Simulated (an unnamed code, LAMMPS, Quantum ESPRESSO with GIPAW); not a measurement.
# 31P and 11B NMR of a model of borophosphate glass, part 2 of 2

LAMMPS, the unnamed code and Quantum ESPRESSO with GIPAW; PBE.

So far. Step 3 (Field gradients): The largest coupling is 9.8 MHz, on O42 (bridging P-O-P).

## Step 6: NMR parameters atom by atom

A spectrum shows classes of sites and no single atoms, so each atom is labelled by its neighbours.

Shifts follow from reference lines fitted to measured solids with this functional and these files. 31P: δ = (280.8 − σ) / 1.327, zero at 85 % H3PO4, fitted to 6 measured sites in AlPO4, BPO4, CaHPO4·2H2O, GaPO4, Li3PO4 and NH4H2PO4, with a scatter of 0.93 ppm (standard error over the points kept); 11B: δ = (94.1 − σ) / 0.982, zero at BF3·OEt2, fitted to 4 measured sites in BN, Ca(BH4)2, CaB2Si2O8 and Na2Al2B2O7, with a scatter of 0.19 ppm (standard error over the points kept); 23Na: δ = (558.5 − σ) / 1.367, zero at aqueous Na+, fitted to 5 measured sites in Na2S, Na2Si2O5, NaCl, NaF and NaOH, with a scatter of 2.9 ppm (standard error over the points kept); 17O: δ = (263.5 − σ) / 1.182, zero at liquid water, fitted to 7 measured sites in Al2O3, Li2SO4·H2O, MgO, Na2Si2O5 and SiO2, with a scatter of 5.0 ppm (standard error over the points kept). Those crystals were relaxed in atoms and cell by the unnamed code on the PAW set used for this model (soft_1). The σ that goes into the lines is σ_iso plus the shape term of a spherical sample, 7.3 ppm here. NaBH4 (an ordered model of a disordered phase, 8 ppm off the line) was left out of the boron fit. Of the shifts, all of 23Na (fitted from 7.17 to 49.8 ppm) and some of 17O (fitted from -8 to 109 ppm) lie beyond the fitted range, where the error can exceed the scatter.

The shieldings hold no macroscopic shape term. Neighbours count within bond cut-offs, each next neighbour once, also across a shared edge; Qn counts bridges to any network cation, and angles are those at anions between two network cations; modifiers count anions within a fixed reach (Li 2.6, Na and Ca 3.0, Sr 3.2, Ba 3.4, K 3.45 Å to O), and bonds to H stay out of an anion's mean; (×n) marks like atoms. Qn is a tetrahedron with n bridging anions; a number in brackets is a coordination number. C_Q is for 11B, 23Na and 17O.

```csv
atom,surroundings,further,mean bond (Å),bridge angle (°),σ_iso (ppm),span (ppm),δ_iso (ppm),C_Q (MHz),η_Q
P1,Q3,"next 1 B, 2 P",1.563,135,301.0,234.1,-20.7,-,-
P2,Q2,"next 1 B, 1 P",1.577,126,286.4,301.6,-9.8,-,-
P3,Q3,next 3 B,1.551,140,312.9,171.0,-29.7,-,-
P4,Q2,"next 1 B, 1 P",1.569,133,295.2,251.0,-16.4,-,-
P5,Q3,"next 2 B, 1 P",1.558,138,309.3,214.7,-27.0,-,-
P6,Q3,"next 1 B, 2 P",1.564,133,308.4,213.8,-26.4,-,-
P7,Q3,"next 2 B, 1 P",1.565,139,305.8,253.1,-24.4,-,-
P8,Q3,next 3 B,1.557,131,298.4,163.6,-18.8,-,-
B9,B[4],next 4 P,1.472,138,92.3,11.1,-5.6,-0.41,0.41
B10,B[4],"next 1 B, 3 P",1.488,132,88.2,12.5,-1.4,-0.73,0.87
B11,B[4],"next 1 B, 3 P",1.485,134,90.2,18.7,-3.5,-0.87,0.33
B12,B[4],next 4 P,1.480,131,89.8,5.9,-3.1,0.27,0.96
Na13,Na[5],-,2.590,-,566.8,16.7,-11.4,1.81,0.92
Na14,Na[6],-,2.532,-,549.2,4.9,1.5,-0.99,0.96
Na15,Na[4],-,2.381,-,562.1,9.8,-8.0,2.25,0.78
Na16,Na[5],-,2.383,-,549.0,42.7,1.5,-4.17,0.92
Na17,Na[5],-,2.374,-,544.3,29.0,5.0,2.33,0.51
Na18,Na[5],-,2.528,-,555.7,31.0,-3.3,-3.32,0.79
O19,bridging B-O-P,near 1 Na,1.556,119,140.9,-,97.6,-7.35,0.57
O20,bridging B-O-P,near 1 Na,1.537,133,159.7,-,81.7,-8.09,0.47
O21,bridging P-O-P,near 1 Na,1.639,127,114.4,-,120.0,-8.16,0.49
O22,bridging B-O-P,near 1 Na,1.527,130,150.4,-,89.5,-7.55,0.46
O23,bridging P-O-P,near 1 Na,1.645,130,108.4,-,125.0,-8.40,0.60
O24,bridging B-O-P,-,1.517,146,162.2,-,79.5,-8.70,0.13
O25,bridging B-O-P,near 1 Na,1.556,121,134.9,-,102.7,-7.59,0.60
O26,non-bridging P-O,near 2 Na,1.503,-,144.5,-,94.5,-5.57,0.07
O27,non-bridging P-O,near 2 Na,1.491,-,150.6,-,89.4,-5.40,0.37
O28,non-bridging P-O,near 1 Na,1.484,-,137.0,-,100.9,-5.16,0.40
O29,bridging B-O-P,near 1 Na,1.547,122,135.2,-,102.4,-7.26,0.74
O30,bridging B-O-P,-,1.532,149,155.1,-,85.6,-8.70,0.13
O31,bridging B-O-P,near 1 Na,1.513,137,156.6,-,84.3,-8.26,0.41
O32,non-bridging P-O,near 1 Na,1.501,-,154.3,-,86.2,-5.42,0.26
O33,bridging B-O-P,-,1.530,138,157.5,-,83.5,-8.56,0.18
O34,bridging P-O-P,near 1 Na,1.639,134,115.7,-,118.9,-8.66,0.49
O35,bridging B-O-P,-,1.513,143,161.6,-,80.0,-8.82,0.32
O36,non-bridging P-O,near 2 Na,1.497,-,161.4,-,80.2,-5.69,0.20
O37,bridging B-O-P,-,1.515,134,144.4,-,94.6,-8.23,0.32
O38,non-bridging P-O,near 2 Na,1.493,-,150.7,-,89.3,-5.45,0.27
O39,non-bridging P-O,near 2 Na,1.507,-,167.4,-,75.2,-5.66,0.15
O40,bridging B-O-P,-,1.513,140,160.4,-,81.1,-8.36,0.28
O41,non-bridging P-O,near 2 Na,1.494,-,162.9,-,78.9,-5.14,0.22
O42,bridging P-O-P,near 1 Na,1.641,153,139.8,-,98.5,-9.84,0.16
O43,non-bridging P-O,near 2 Na,1.496,-,158.3,-,82.9,-5.37,0.17
O44,bridging B-O-P,-,1.507,138,149.3,-,90.4,-8.34,0.27
O45,bridging B-O-P,near 1 Na,1.534,128,151.4,-,88.7,-7.96,0.69
O46,bridging B-O-B,near 1 Na,1.420,134,187.4,-,58.2,-7.62,0.43
O47,non-bridging P-O,near 2 Na,1.486,-,160.8,-,80.7,-5.39,0.20
```

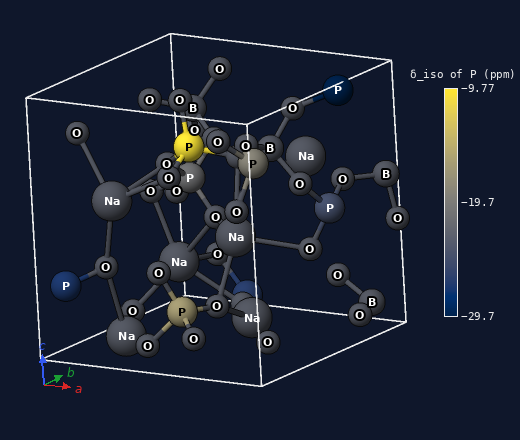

The P atoms coloured by δ_iso. Bonds to atoms that aren't drawn are left out. Some periodic images of atoms are drawn too.

Gathered by surroundings (P_Q = |C_Q| (1 + η²/3)^½):

```csv
nucleus,surroundings,atoms,scale,mean (ppm),range (ppm),mean P_Q (MHz)
31P,Q2,2,δ_iso,-13.1,-16.4 to -9.8,-
31P,Q3,6,δ_iso,-24.5,-29.7 to -18.8,-
11B,B[4],4,δ_iso,-3.4,-5.6 to -1.4,0.61
23Na,Na[6],1,δ_iso,1.5,-,1.13
23Na,Na[5],4,δ_iso,-2.1,-11.4 to 5.0,3.21
23Na,Na[4],1,δ_iso,-8.0,-,2.47
17O,bridging P-O-P,4,δ_iso,115.6,98.5 to 125.0,9.06
17O,bridging B-O-P,14,δ_iso,88.7,79.5 to 102.7,8.37
17O,non-bridging P-O,10,δ_iso,85.8,75.2 to 100.9,5.48
17O,bridging B-O-B,1,δ_iso,58.2,-,7.86
```

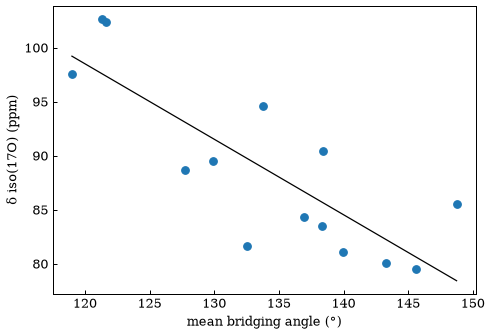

δ_iso of the bridging B-O-P sites against their mean bridging angle, with a straight-line fit.

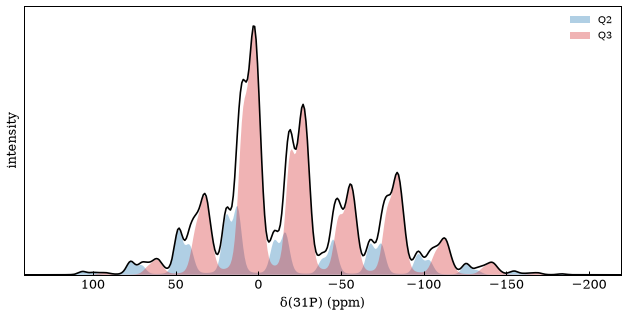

Simulated spectrum: 31P MAS at 10 kHz, 20 T (345.0 MHz), lines broadened by 6 ppm; rigid lattice, with dipolar and J couplings left out. Well-separated maxima, weaker and overlapping ones left out (ppm: height): 32: 0.33, 3: 1.00, -19: 0.58, -27: 0.69, -56: 0.37, -84: 0.41, -112: 0.15. Spinning sidebands lie 29 ppm apart.

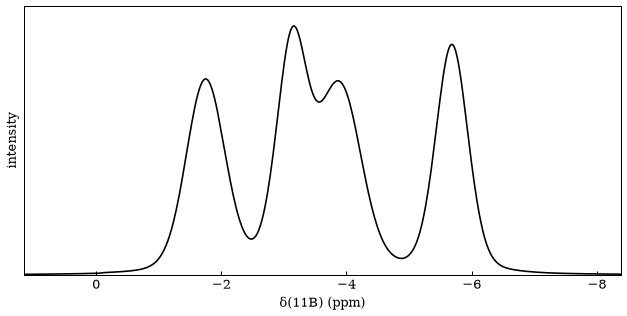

Simulated spectrum: 11B fast MAS, 16.4 T (224.1 MHz), central transition to second order, lines broadened by 0.6 ppm; rigid lattice, with dipolar and J couplings and satellite transitions left out. Well-separated maxima, weaker and overlapping ones left out (ppm: height): -1.76: 0.79, -3.17: 1.00, -3.85: 0.78, -5.67: 0.93.

## Step 7: Beside measured glasses

The compositions differ from the model's, so these are comparisons of like units and no test of the model as a whole.

```csv
nucleus,unit,quantity,"model, mean",atoms,measured,in,source
11B,B[4],δ_iso,-3.4 ppm,4,-3 ppm,xB2O3-(100-x)NaPO3,"“Solid State NMR: A Powerful Tool for the Characterization of Borophosphate Glasses” (2020; pmc:7024174), quoting earlier work"
```

## Step 8: Summary of results

| Property | Result |
| --- | --- |
| non-bridging anions per network cation | 0.83 |
| share of four-coordinate boron | 4 of 4 |
| 31P in Q2 | 2 atoms, mean δ_iso -13.1 ppm |
| 31P in Q3 | 6 atoms, mean δ_iso -24.5 ppm |
| 11B, B with 4 neighbours | 4 atoms, mean δ_iso -3.4 ppm, mean P_Q 0.61 MHz |
| 23Na, Na with 6 neighbours | 1 atom, mean δ_iso 1.5 ppm, mean P_Q 1.13 MHz |
| 23Na, Na with 5 neighbours | 4 atoms, mean δ_iso -2.1 ppm, mean P_Q 3.21 MHz |
| 23Na, Na with 4 neighbours | 1 atom, mean δ_iso -8.0 ppm, mean P_Q 2.47 MHz |
| 17O, bridging P-O-P | 4 atoms, mean δ_iso 115.6 ppm, mean P_Q 9.06 MHz |
| 17O, bridging B-O-P | 14 atoms, mean δ_iso 88.7 ppm, mean P_Q 8.37 MHz |
| 17O, non-bridging P-O | 10 atoms, mean δ_iso 85.8 ppm, mean P_Q 5.48 MHz |
| 17O, bridging B-O-B | 1 atom, mean δ_iso 58.2 ppm, mean P_Q 7.86 MHz |

In words: The 47 atoms fall into 10 classes of surroundings; 31P covers δ_iso -29.7 to -9.8 ppm over Q2 and Q3. The mean 31P shift falls with the number of bridging anions, by 11 ppm per bridge from Q2 to Q3, the order on which Qn assignments rest, though the sites also differ in their next neighbours, which move the shift too. The 23Na classes overlap, and bond length explains only part of their spread (correlation with the shift -0.48 over 6 atoms). Non-bridging oxygens have smaller couplings than bridging ones (mean P_Q 5.5 against 8.5 MHz), as their bonds to the modifiers are more ionic. Over the 14 sites of class bridging B-O-P, δ_iso falls with the mean bridging angle, by 0.70 ppm for each degree (correlation -0.81). The cell shrank by 3.8 % in volume. The model's mean 11B shift in B[4] lies 0.4 ppm from the measured value. The shares of structural units belong to this one small cell, cooled at 10 K/ps, and are not those of a real glass; strain and the lack of motion tend to raise C_Q of tetrahedral and modifier sites. In tests on four oxide crystals this set-up gave field gradients 4 to 9 % above those of a second PAW code at oxygen, and 6 % below at Al in corundum. The response used a single k-point, (¼, ¼, ¼). In tests on three oxide cells of about 25 atoms that left errors of 1 to 3.5 ppm on Si and Al, under 1 ppm on B, Li and H and 5 to 12 ppm on O (r.m.s., against a shifted 2×2×2 mesh); other nuclei were not tested. Spans missed by up to 10 ppm on Si and Al and by tens of ppm on O, so none are given for anions.

Wall times in the study that this comes from, which may hold more runs than are used here (Na6B4P8O29, 47 atoms), on shared hosts:

| program | run | level | k-mesh | cutoff | hardware | wall time |
| --- | --- | --- | --- | --- | --- | --- |
| LAMMPS | dynamics of 170313 steps in all | – | – | – | 1 thread of Intel Xeon at 2.30GHz | – |
| unnamed code | cell relaxation | PBE | 2×2×2 | 420 eV | 4 threads of Arm Neoverse V1 | 8.1 min |
| unnamed code | SCF and fields at the nuclei | PBE | 2×2×2 | 420 eV | 4 threads of Arm Neoverse V1 | 37 s |
| Quantum ESPRESSO's pw.x | SCF | PBE | 1×1×1 | 70 Ry | 4 MPI ranks of Arm Neoverse V1 | – |
| Quantum ESPRESSO's gipaw.x | NMR shieldings | PBE | 1×1×1 | 70 Ry | 4 MPI ranks of Arm Neoverse V1 | – |

Each time is that of one step. Some steps read the files of earlier runs, which need not all be listed here.

[Logs are printed without paths, hosts, clocks, repeated set-up lines and the standing remarks that a program may print on its own settings, such as how far it seeks lower states.]

[Hosts, paths, dates, database ids (printed as entryN), source tags and the programs' standing remarks are cut or masked in the printed files.]

[Where a shifted k mesh is named, it is that of the shielding runs; field gradients and relaxations by the unnamed code can have run on the unshifted mesh.]

[This study's Quantum ESPRESSO runs used a patched development version (8.0dev).]
